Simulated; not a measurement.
# TlBr: valence-band photoemission, part 2 of 3

Wanted: projected DOS of TlBr, weighted into photoemission and X-ray emission spectra, at several levels of theory.

DFT, PBE, plane-wave PAW, default files, scalar-relativistic (the session's first sound run).

So far. Step 2 (The base run): At this level the gap is 1.86 eV on the path.

**3. With spin–orbit coupling**

This step: DFT, PBE, plane-wave PAW, default files, with spin-orbit coupling.

Spin–orbit coupling splits and shifts levels of heavy atoms, so the bands are solved again with spinors.

The input, input.yaml:

```yaml
crystal:
  lattice:
    - [3.98, 0.0, 0.0]
    - [0.0, 3.98, 0.0]
    - [0.0, 0.0, 3.98]
  atoms:
    - { symbol: Tl, position: [0.0, 0.0, 0.0] }
    - { symbol: Br, position: [0.5, 0.5, 0.5] }
kpoints:
  mp_grid: { grid: [8, 8, 8] }
  band_path:
    path:
      - [[0.0, 0.0, 0.0], [0.0, 0.5, 0.0], [0.5, 0.5, 0.0], [0.0, 0.0, 0.0], [0.5, 0.5, 0.5], [0.0, 0.5, 0.0]]
      - [[0.5, 0.5, 0.5], [0.5, 0.5, 0.0]]
    npoints: 15
scf:
  occupations: { method: fermi_dirac, width: 0.02 }
  n_extra_bands: 16
hamiltonian:
  xc: pbe
  pseudopotentials: { kind: paw_fr }
output:
  forces: true
  stress: true
  dos:
    projected: true
    de: 0.05
    e_range: [-36, 12]
    nscf_kmesh: { grid: [12, 12, 12] }
    method: { smearing: { sigma: 0.08, scheme: gaussian } }
  fatbands: true
magnetization:
  noncollinear: true
  spin_orbit: true
```

The run is started by

```sh
> dft run input.yaml --threads 2 --pin off --max-ram 4096MiB --backend cpu --events-out ev --progress --plain --runs-dir out
```

Numbers of over 12 decimals in the logs are rounded to 6 here.

Log:

```text
[...]
non-collinear run that drives no moment, with spin-orbit: no starting moment large enough to seed its density (crystal.atoms[].spin), no starting occupations that ask for one, no magnetisation constraint and no magnetic field, so the semilocal B_xc is pinned to zero
Crystal: 2 atoms, lattice volume = 63.045 Å³
Basis set: ecut = 420 eV, 1237 PW (Γ), exchange–correlation on 54×54×54 points (8 copies of the dense FFT grid, shifted against one another)
Bands: 36, of which v1, the nominal top of the filled ones, is band 20 counted from 1 (19 counted from 0)
Symmetry: 48 space group operations + 48 with time reversal
[...]
k-points: 35 of 512
Projection manifold: j_resolved (fully-relativistic pseudo-atomic orbitals)
[...]
SCF iter   1: F=—  HF=-14265.406439 eV  |F-HF|=—  |Δ(HF+E_count)|=         —  Δρ=2.98e-2  dr2=1.08e0  dr2_m=0.00e0 (ungated)  ethr=3.10e-3  |M|=0.00e0 ∫|m|=0.00e0 μB  |m|>n=0.0e0 m-floor=0.0e0 τ_xc=0.0e0  β_m=0.30  ⟨swp⟩=7.4  Hψ=3307  notcnv=0  defer=128
[...]
spin=Noncollinear: Resta preconditioning applied to the charge; magnetization (m_x, m_y, m_z) channels mix plain (no charge-response kernel on spin).
SCF iter   2: F=—  HF=-14265.118986 eV  |F-HF|=—  |Δ(HF+E_count)|=   2.87e-1  Δρ=1.53e-2  dr2=2.84e-1  dr2_m=0.00e0 (ungated)  ethr=3.10e-3  |M|=0.00e0 ∫|m|=0.00e0 μB  |m|>n=0.0e0 m-floor=0.0e0 τ_xc=0.0e0  β_m=0.45  ⟨swp⟩=2.2  Hψ=937  notcnv=0  defer=320
[...]
SCF iter   7: F=-14265.020201 eV  HF=-14265.020201 eV  |F-HF|=1.72e-8  |Δ(HF+E_count)|=   1.94e-6  Δρ=6.34e-6  dr2=2.40e-8  dr2_m=0.00e0 (ungated)  ethr=5.00e-10  |M|=0.00e0 ∫|m|=0.00e0 μB  |m|>n=0.0e0 m-floor=0.0e0 τ_xc=0.0e0  ⟨swp⟩=12.4  Hψ=4300  notcnv=0
SCF 1 converged in 7 iterations: F = -14265.020201 eV  dr2 = 2.40e-8
[...]
NSCF: frozen V_eff on 92 k-points
[...]
SCF converged after 7 iterations
Magnetization: |M| = 0.0000 μB,  M = (+0.0000, +0.0000, +0.0000) μB
Absolute magnetization: 0.0000 μB (∫|m|)
  site 0: m = (+0.0000, +0.0000, +0.0000) μB, |m| = 0.0000 μB  (R = 1.42 Å)
  site 1: m = (+0.0000, +0.0000, +0.0000) μB, |m| = 0.0000 μB  (R = 1.42 Å)
Free energy (F): -14265.020201 eV
[...]
Internal energy: -14265.020201 eV  (E = F + TS)
E sigma→0 (E₀):  -14265.020201 eV
Fermi energy:    5.814961 eV
[...]
--- Stress (GPa, compression-positive) ---
        1.046808      -0.000000       0.000000
       -0.000000       1.046808       0.000000
        0.000000       0.000000       1.046808
  P = ⅓ Tr σ = 1.0468 GPa (10.468 kbar)
--- Band table (eV; the first three rows and the last of 35) ---
  k-point 0: bands = [... 16 lower, 3.9933, 3.9933, 3.9933, 3.9933, 10.8175, 10.8175, 12.1678, 12.1678, ... 12 higher]
  k-point 1: bands = [... 16 lower, 4.0600, 4.0600, 4.0671, 4.0671, 10.2460, 10.2460, 11.8057, 11.8057, ... 12 higher]
  k-point 2: bands = [... 16 lower, 4.2293, 4.2293, 4.3197, 4.3197, 8.9144, 8.9144, 11.0910, 11.0910, ... 12 higher]
  k-point 34: bands = [... 16 lower, 3.3277, 3.3277, 3.3277, 3.3277, 6.4263, 6.4263, 7.6164, 7.6164, ... 12 higher]
```

Wall time 37 s (2 threads of Arm Neoverse V2, shared host); peak memory 0.47 GiB; 74 s of CPU time.

Numbers from this step:

```
free energy                  : -14265.0202 eV
Fermi energy                 : 5.815 eV
pressure                     : 1.047 GPa
gap on the k-mesh            : 1.245 eV
gap on the path              : 1.245 eV
least direct gap on the path : 1.647 eV
```

Electronic bands along the path, in eV, zero at the valence-band maximum; v1 is the highest filled band, c1 the lowest empty one:

```tsv
point	v4	v3	v2	v1	c1	c2	c3	c4
Γ	-1.19	-1.19	-1.19	-1.19	5.64	5.64	6.99	6.99
X	-0.69	-0.69	0.00	0.00	1.65	1.65	5.14	5.14
M	-2.97	-2.97	-0.78	-0.78	4.19	4.19	5.11	5.11
Γ	-1.19	-1.19	-1.19	-1.19	5.64	5.64	6.99	6.99
R	-1.85	-1.85	-1.85	-1.85	1.25	1.25	2.44	2.44
X	-0.69	-0.69	0.00	0.00	1.65	1.65	5.14	5.14
jump to R	-1.85	-1.85	-1.85	-1.85	1.25	1.25	2.44	2.44
M	-2.97	-2.97	-0.78	-0.78	4.19	4.19	5.11	5.11
```

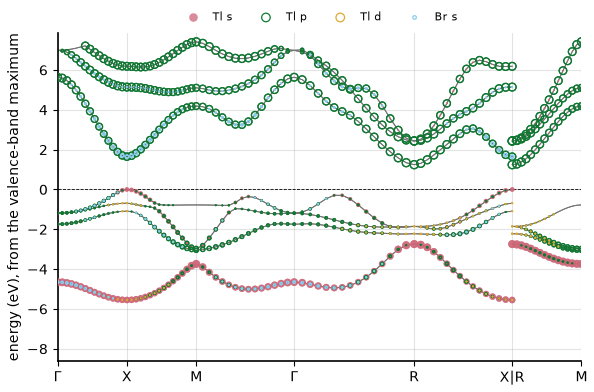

Electronic bands along the path; dots are coloured as in the legend, and their area grows with the weight.

This run's widths, added to any smearing of the DOS itself: Gaussian 0.35 eV, Lorentzian 0.2 eV plus 0.03 an eV of depth. Intensity against binding energy, zero at the valence-band maximum; values in % of the maximum within 13 eV:

```tsv
binding energy (eV)	60 eV	150 eV	1486.7 eV	9251.7 eV
-1	0.130	0.525	0.312	0.307
0	0.309	3.62	1.85	1.82
1	1.37	22.8	11.2	9.04
2	1.21	17.0	8.45	7.36
3	0.519	4.34	2.32	2.59
4	0.542	3.02	1.87	3.80
5	0.963	7.15	4.23	9.25
6	0.992	1.63	1.32	1.72
7	1.96	2.19	2.06	2.17
8	6.57	6.74	6.64	6.71
9	91.2	91.2	91.2	91.2
10	12.9	13.1	13.0	13.1
11	40.7	41.2	40.9	41.1
12	12.0	13.3	12.5	13.0
13	2.97	12.8	6.35	10.4
14	1.68	12.3	5.34	9.75
15	0.690	2.03	1.15	1.70
```

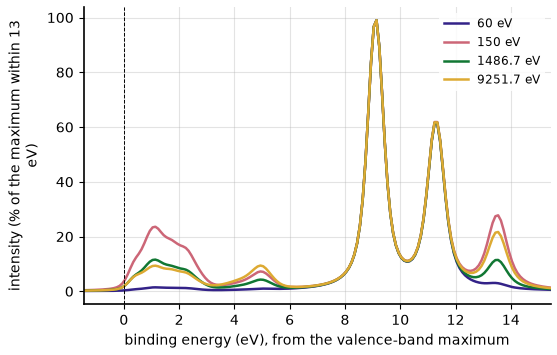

Intensity, plotted against binding energy.

Spectra as before, but with a recipe of its own (widths, and in some runs the light), which changes peak heights and what is resolved: Gaussian 0.35 eV, Lorentzian 0.2 eV plus 0.03 times the binding energy, unpolarised light, analyser at 60°, Fermi edge at 300 K; some photon energies differ too.

The two runs compared:

```tsv
quantity	this run	base run	difference
gap on the path (eV)	1.2447	1.8555	-0.611
least direct gap on the path (eV)	1.6466	1.8555	-0.209
gap on the k-mesh (eV)	1.2447	1.8555	-0.611
```

The two runs differ clearly in the gap on the k-mesh: 1.24 eV against 1.86 eV.

**4. A hybrid functional**

This step: DFT, PBE0, plane-wave PAW, default files, scalar-relativistic.

Exact exchange corrects much of the semilocal gap error, at a far higher cost.

The input, input.yaml:

```yaml
crystal:
  lattice:
    - [3.98, 0.0, 0.0]
    - [0.0, 3.98, 0.0]
    - [0.0, 0.0, 3.98]
  atoms:
    - { symbol: Tl, position: [0.0, 0.0, 0.0] }
    - { symbol: Br, position: [0.5, 0.5, 0.5] }
kpoints:
  mp_grid: { grid: [6, 6, 6] }
scf:
  occupations: { method: fermi_dirac, width: 0.02 }
  n_extra_bands: 8
hamiltonian:
  xc: pbe0
  pseudopotentials: { kind: paw }
output:
  forces: true
  dos:
    projected: true
    de: 0.05
    e_range: [-36, 12]
    method: { smearing: { sigma: 0.15, scheme: gaussian } }
```

Log:

```text
[...]
Crystal: 2 atoms, lattice volume = 63.045 Å³
Basis set: ecut = 420 eV, 1237 PW (Γ), exchange–correlation on 54×54×54 points (8 copies of the dense FFT grid, shifted against one another)
Bands: 18, of which v1, the nominal top of the filled ones, is band 10 counted from 1 (9 counted from 0)
Symmetry: 48 space group operations
[...]
k-points: 20 of 216
[...]
SCF iter   1: F=—  HF=-14228.991710 eV  |F-HF|=—  |Δ(HF+E_count)|=         —  Δρ=1.51e-3  dr2=2.63e-3  ethr=1.77e-3  ⟨swp⟩=11.8  Hψ=1914  notcnv=0
[...]
SCF iter   2: F=-14228.991006 eV  HF=-14228.991123 eV  |F-HF|=1.16e-4  |Δ(HF+E_count)|=   5.87e-4  Δρ=3.65e-4  dr2=1.69e-4  ethr=8.43e-7  ⟨swp⟩=2.2  Hψ=1633  notcnv=0  defer=4
SCF 1 stopped early in 2 iterations: F = -14228.991006 eV  dr2 = 1.69e-4
[...]
Frozen-core exchange: fock
SCF iter   1: F=—  HF=-14231.323087 eV  |F-HF|=—  |Δ(HF+E_count)|=         —  Δρ=4.70e-3  dr2=1.66e-2  ethr=8.43e-6  ⟨swp⟩=6.9  Hψ=1692  notcnv=0
[...]
SCF iter   5: F=-14231.323018 eV  HF=-14231.323022 eV  |F-HF|=4.08e-6  |Δ(HF+E_count)|=   7.69e-5  Δρ=6.56e-5  dr2=6.80e-6  ethr=4.46e-8  ⟨swp⟩=3.9  Hψ=804  notcnv=0  defer=2
SCF 2 stopped early in 5 iterations: F = -14231.323018 eV  dr2 = 6.80e-6
[...]
hybrid outer 1: dexx = +7.287e-3 eV, tail = 2.57e-5 eV
Frozen-core exchange: fock
SCF iter   1: F=—  HF=-14231.323160 eV  |F-HF|=—  |Δ(HF+E_count)|=         —  Δρ=4.93e-5  dr2=9.57e-7  ethr=6.43e-7  ⟨swp⟩=5.5  Hψ=1009  notcnv=0
[...]
SCF iter   3: F=-14231.323161 eV  HF=-14231.323161 eV  |F-HF|=2.98e-8  |Δ(HF+E_count)|=   4.00e-7  Δρ=9.09e-6  dr2=4.34e-8  ethr=4.97e-10  ⟨swp⟩=4.0  Hψ=782  notcnv=0  defer=5
SCF 3 converged in 3 iterations: F = -14231.323161 eV  dr2 = 4.34e-8
  Residual-converged pass: ⟨swp⟩=3.2  Hψ=648  notcnv=0  max |occ|·‖R‖ = 6.7e-6 eV (tolerance 6.7e-6 eV)  dr2=4.42e-8  dr2_onsite=6.38e-9  max |Δocc| = 0.0e0
hybrid outer 2: dexx = +5.805e-7 eV, tail = 1.06e-7 eV, Δε = 3.86e-3 eV (about 2.77e-4 eV left of the loop's levels)
hybrid SCF converged: 2 outer / 8 inner (+2 warm-up), last move |dexx| = 5.81e-7 eV, tail = 1.06e-7 eV
Stability not checked: this state was not tested for a lower state beside it, because the functional holds exact exchange (a hybrid, or Hartree-Fock), whose exchange loop this test does not read (fock_operator; see scf.lower_state_search)
Free energy (F): -14231.323161 eV
Frozen-core exchange: fock
[...]
Internal energy: -14231.323161 eV  (E = F + TS)
E sigma→0 (E₀):  -14231.323161 eV
Fermi energy:    5.908702 eV
[...]
--- Band table (eV; the first three rows and the last of 20) ---
  k-point 0: bands = [... 6 lower, -0.5872, 2.6580, 2.6580, 2.6580, 12.8150, 12.8150, 13.3275, 13.3275, ... 4 higher]
  k-point 1: bands = [... 6 lower, -0.9124, 2.7839, 2.7839, 2.9188, 11.0895, 12.9049, 12.9049, 12.9985, ... 4 higher]
  k-point 2: bands = [... 6 lower, -1.5074, 3.0563, 3.0563, 3.6630, 8.7509, 12.0867, 12.0867, 13.4927, ... 4 higher]
  k-point 19: bands = [... 6 lower, 1.5706, 1.9610, 1.9610, 1.9610, 7.7872, 7.7872, 7.7872, 18.9988, ... 4 higher]
```

The job ended after 15 s (2 threads; peak memory 2.2 GiB; 27 s of CPU time).

This step gave:

```yaml
free_energy: -14231.3232 eV
fermi_energy: 5.909 eV
gap_on_the_k_mesh: 3.166 eV
```

This run's widths, added to any smearing of the DOS itself: Gaussian 0.45 eV, Lorentzian 0.1 eV plus 0.05 an eV of depth. The intensity by binding energy, zero at the valence-band maximum; values in % of the maximum within 13 eV:

```tsv
binding energy (eV)	100 eV	600 eV	1486.7 eV	5414.7 eV
0.0	0.312	2.47	1.15	0.966
2.5	1.40	14.3	6.26	4.42
5.0	0.994	5.56	3.07	4.25
7.5	0.980	1.18	1.06	1.10
10.0	7.19	7.31	7.23	7.26
12.5	13.8	14.2	13.9	14.0
15.0	5.41	15.4	8.51	11.4
```

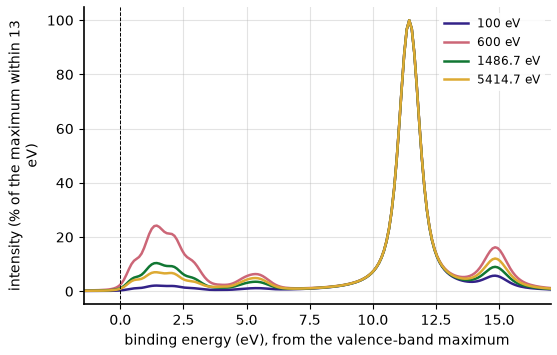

Intensity against binding energy.

Spectra as before, but with a recipe of its own (widths, and in some runs the light), which changes peak heights and what is resolved: Gaussian 0.45 eV, Lorentzian 0.1 eV plus 0.05 times the binding energy, linear light, analyser at 0°, Fermi edge at 77 K; some photon energies differ too.

Side by side:

```tsv
quantity	this run	base run	difference
gap on the k-mesh (eV)	3.1656	1.8555	1.31
```

The two runs differ clearly in the gap on the k-mesh: 3.17 eV against 1.86 eV.

**5. With RPBE**

This step: DFT, RPBE, plane-wave PAW, default files, scalar-relativistic.

The run is repeated with RPBE on the same cell, to see how much the levels hang on the functional.

input.yaml, the sections that differ from step 4:

```yaml
kpoints:
  mp_grid: { grid: [8, 8, 8] }
  band_path:
    path:
      - [[0.0, 0.0, 0.0], [0.0, 0.5, 0.0], [0.5, 0.5, 0.0], [0.0, 0.0, 0.0], [0.5, 0.5, 0.5], [0.0, 0.5, 0.0]]
      - [[0.5, 0.5, 0.5], [0.5, 0.5, 0.0]]
    npoints: 15
hamiltonian:
  xc: rpbe
  pseudopotentials: { kind: paw }
output:
  forces: true
  stress: true
  dos:
    projected: true
    de: 0.05
    e_range: [-36, 12]
    nscf_kmesh: { grid: [12, 12, 12] }
  fatbands: true
# crystal, scf: as in step 4
```

Log:

```text
[...]
Crystal: 2 atoms, lattice volume = 63.045 Å³
Basis set: ecut = 420 eV, 1237 PW (Γ), exchange–correlation on 54×54×54 points (8 copies of the dense FFT grid, shifted against one another)
Bands: 18, of which v1, the nominal top of the filled ones, is band 10 counted from 1 (9 counted from 0)
Symmetry: 48 space group operations
[...]
k-points: 35 of 512
[...]
SCF iter   1: F=—  HF=-14250.262440 eV  |F-HF|=—  |Δ(HF+E_count)|=         —  Δρ=2.72e-3  dr2=7.03e-3  ethr=1.77e-3  ⟨swp⟩=7.3  Hψ=3472  notcnv=0  defer=1
[...]
SCF iter   6: F=-14250.261430 eV  HF=-14250.261430 eV  |F-HF|=1.81e-9  |Δ(HF+E_count)|=   7.03e-7  Δρ=3.01e-6  dr2=7.27e-9  ethr=5.00e-10  ⟨swp⟩=9.5  Hψ=3290  notcnv=0
SCF 1 converged in 6 iterations: F = -14250.261430 eV  dr2 = 7.27e-9
[...]
SCF converged after 6 iterations
Free energy (F): -14250.261430 eV
[...]
Internal energy: -14250.261430 eV  (E = F + TS)
E sigma→0 (E₀):  -14250.261430 eV
Fermi energy:    6.288103 eV
[...]
--- Stress (GPa, compression-positive) ---
        3.212667      -0.000000       0.000000
       -0.000000       3.212667       0.000000
        0.000000      -0.000000       3.212667
  P = ⅓ Tr σ = 3.2127 GPa (32.127 kbar)
--- Band table (eV; the first three rows and the last of 35) ---
  k-point 0: bands = [... 6 lower, 0.7147, 3.9855, 3.9855, 3.9855, 12.4308, 12.4308, 12.5939, 12.5939, ... 4 higher]
  k-point 1: bands = [... 6 lower, 0.5761, 4.0506, 4.0506, 4.0776, 11.1523, 12.3750, 12.3750, 12.5272, ... 4 higher]
  k-point 2: bands = [... 6 lower, 0.2501, 4.2158, 4.2158, 4.3848, 9.4756, 11.8543, 11.8543, 12.8027, ... 4 higher]
  k-point 34: bands = [... 6 lower, 2.5715, 3.3743, 3.3743, 3.3743, 7.5541, 7.5541, 7.5541, 18.2578, ... 4 higher]
```

Run time: 3.8 s. Hardware: 2 threads; peak memory 0.32 GiB; 7.3 s of CPU time.

This step gave:

| Quantity | Value |
| --- | --- |
| free energy | -14250.2614 eV |
| Fermi energy | 6.288 eV |
| pressure | 3.213 GPa |
| gap on the k-mesh | 2.004 eV |
| share of occupied states in no projected shell | 0.0013 of the occupied states in the window |
| gap on the path | 2.004 eV |
| least direct gap on the path | 2.004 eV |

The electronic bands at the labelled points (eV, zero at the valence-band maximum; v1 is the highest filled band, c1 the lowest empty one):

```tsv
point	v4	v3	v2	v1	c1	c2	c3
Γ	-4.57	-1.30	-1.30	-1.30	7.14	7.14	7.31
X	-5.47	-0.81	-0.81	0.00	2.00	5.85	5.85
M	-3.69	-2.89	-2.89	-0.73	4.97	4.97	7.46
Γ	-4.57	-1.30	-1.30	-1.30	7.14	7.14	7.31
R	-2.71	-1.91	-1.91	-1.91	2.27	2.27	2.27
X	-5.47	-0.81	-0.81	0.00	2.00	5.85	5.85
jump to R	-2.71	-1.91	-1.91	-1.91	2.27	2.27	2.27
M	-3.69	-2.89	-2.89	-0.73	4.97	4.97	7.46
```

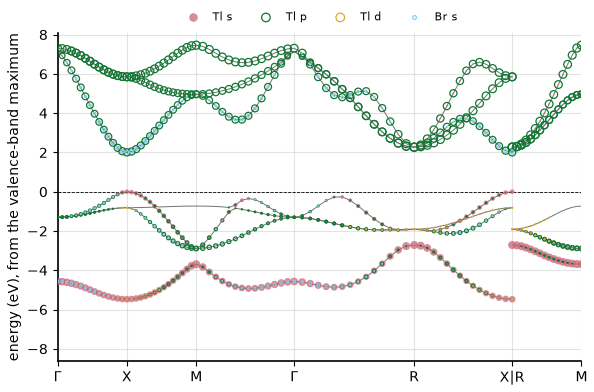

Electronic bands along the path; dots are coloured as in the legend, and their area grows with the weight.

Side by side:

```tsv
quantity	this run	base run	difference
gap on the path (eV)	2.0037	1.8555	0.148
least direct gap on the path (eV)	2.0037	1.8555	0.148
gap on the k-mesh (eV)	2.0037	1.8555	0.148
```

The two runs differ clearly in the gap on the k-mesh: 2.00 eV against 1.86 eV.

At this level the gap is 2.00 eV on the path.

**6. A coarser DOS mesh**

This step: DFT, PBE, plane-wave PAW, default files, scalar-relativistic.

A coarser mesh is cheaper; this run shows what it does to the DOS. The DOS is also smeared by Gaussians here, in place of tetrahedra.

input.yaml, the sections that differ from step 5:

```yaml
kpoints:
  mp_grid: { grid: [8, 8, 8] }
hamiltonian:
  xc: pbe
  pseudopotentials: { kind: paw }
output:
  forces: true
  stress: true
  dos:
    projected: true
    de: 0.05
    e_range: [-36, 12]
    nscf_kmesh: { grid: [4, 4, 4] }
    method: { smearing: { sigma: 0.1, scheme: gaussian } }
# crystal, scf: as in step 5
```

Log:

```text
[...]
Crystal: 2 atoms, lattice volume = 63.045 Å³
Basis set: ecut = 420 eV, 1237 PW (Γ), exchange–correlation on 54×54×54 points (8 copies of the dense FFT grid, shifted against one another)
Bands: 18, of which v1, the nominal top of the filled ones, is band 10 counted from 1 (9 counted from 0)
Symmetry: 48 space group operations
[...]
k-points: 35 of 512
[...]
SCF iter   1: F=—  HF=-14228.994299 eV  |F-HF|=—  |Δ(HF+E_count)|=         —  Δρ=6.87e-4  dr2=4.33e-4  ethr=1.77e-3  ⟨swp⟩=7.2  Hψ=3458  notcnv=0  defer=2
[...]
SCF iter  10: F=-14228.993958 eV  HF=-14228.993958 eV  |F-HF|=4.67e-10  |Δ(HF+E_count)|=   3.61e-7  Δρ=7.58e-7  dr2=2.99e-10  ethr=5.00e-10  ⟨swp⟩=7.7  Hψ=3218  notcnv=0
SCF 1 converged in 10 iterations: F = -14228.993958 eV  dr2 = 2.99e-10
[...]
SCF converged after 10 iterations
Free energy (F): -14228.993958 eV
[...]
Internal energy: -14228.993958 eV  (E = F + TS)
E sigma→0 (E₀):  -14228.993958 eV
Fermi energy:    6.083261 eV
[...]
--- Stress (GPa, compression-positive) ---
        1.228906       0.000000       0.000000
        0.000000       1.228906      -0.000000
        0.000000       0.000000       1.228906
  P = ⅓ Tr σ = 1.2289 GPa (12.289 kbar)
--- Band table (eV; the first three rows and the last of 35) ---
  k-point 0: bands = [... 6 lower, 0.5103, 3.8466, 3.8466, 3.8466, 12.1626, 12.1626, 12.3811, 12.3811, ... 4 higher]
  k-point 1: bands = [... 6 lower, 0.3747, 3.9131, 3.9131, 3.9331, 10.9158, 12.1624, 12.1624, 12.2598, ... 4 higher]
  k-point 2: bands = [... 6 lower, 0.0542, 4.0822, 4.0822, 4.2319, 9.2341, 11.6403, 11.6403, 12.5383, ... 4 higher]
  k-point 34: bands = [... 6 lower, 2.4097, 3.2295, 3.2295, 3.2295, 7.2950, 7.2950, 7.2950, 17.9620, ... 4 higher]
```

The job ended after 1.5 s (2 threads; peak memory 0.31 GiB; 2.8 s of CPU time).

This step gave:

```yaml
free_energy: -14228.9940 eV
fermi_energy: 6.083 eV
pressure: 1.229 GPa
gap_on_the_k_mesh: 1.856 eV
share_of_occupied_states_in_no_projected_shell: 0.0014 of the occupied states in the window
```

[end of part 2 of 3]

[Logs are printed without paths, hosts, clocks, repeated set-up lines and the standing remarks that a program may print on its own settings, such as how far it seeks lower states.]

[Hosts, paths, dates, database ids (printed as entryN), source tags and the programs' standing remarks are cut or masked in the printed files.]

[Maps of the electrostatic potential energy from the program leave out the sawtooth potential of an applied field or a dipole correction, so their vacuum need not be flat; work functions include it.]

[Peak lists hold at most the 14 tallest peaks of each spectrum; further lines can be left out.]
